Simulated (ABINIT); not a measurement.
C

Input file:

```
# Pseudopotentials
pp_dirpath "./"
pseudos "C.GGA_PBE-JTH.xml"

# Structure
acell 3*1.0 Angstrom
rprim
     2.5221000000     0.0000000000     0.0000000000
    -1.2610500000     2.1842026709     0.0000000000
     0.0000000000     0.0000000000     4.1186000000
ntypat 1
znucl 6
natom 4
typat 1 1 1 1
xcart
     2.3830391297     1.3758482828     7.2965868908
    -0.0000000002     2.7516965659     3.4050738824
     2.3830391297     1.3758482828     4.3779521345
    -0.0000000002     2.7516965659     0.4864391261

# Plane-wave basis
ecut 19.0
pawecutdg 38.0
pawxcdev 0

# k points
kptopt 1
ngkpt 12 12 7
nshiftk 1
shiftk 0.0 0.0 0.0

# Exchange and correlation
ixc 11

# Bands and occupations
nband 12
occopt 3
tsmear 0.05 eV

# SCF cycle
nstep 100
tolvrs 1.0e-9

# Output
iomode 3
prtwf 0
prteig 0
prtebands 0
enunit 1
prtden 1
prtvha 1
prtvclmb 1
prtpot 1
```

Command:

```sh
abinit run.abi > log 2>&1
```

Below, planes, directions and counts refer to the conventional cell (a = 2.52 Å, b = 2.52 Å, c = 4.12 Å, α = 90.00°, β = 90.00°, γ = 120.00°).

Space group P6₃/mmc; computed pressure about 3 GPa in this cell.

The calculation used Kohn-Sham DFT of a periodic cell, PBE, JTH PAW PBE v2.0 in ABINIT 10.8.3.

**What will maps of the valence pseudo-density show?**

C–C (1.54 Å): ρ is about 1.6 e/Å³ halfway.

**Metal or insulator at this level of theory?**

It is gapped, with a Kohn–Sham gap of 3.4 eV on the k-point mesh (the band edges may lie off the mesh, which would make the gap smaller).

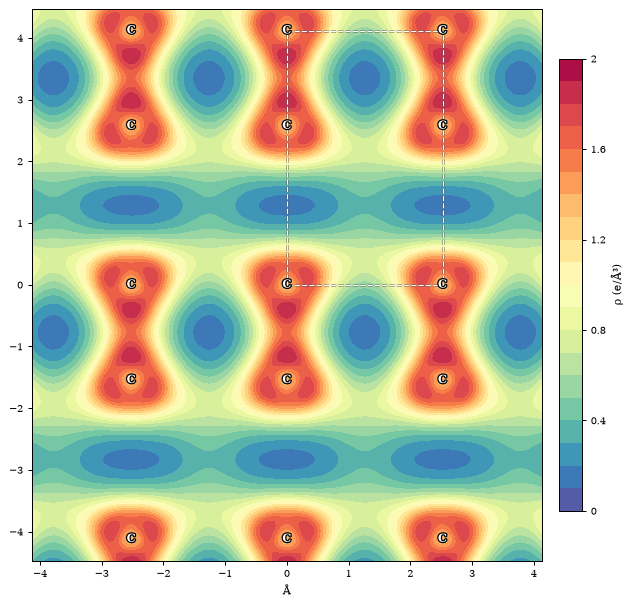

Computed valence pseudo-density on the (010) plane of the conventional cell. Atoms just off the plane (C, 0.7 Å away) can leave unmarked features too.

The density is the valence pseudo-density of a PAW calculation; it isn't the true density close to the nuclei.

Time and hardware: a run of the PBE single point behind this (4 atoms in its input) needed 14 s of wall time on one thread of Arm Neoverse V1. The host was shared, so the time is rough.
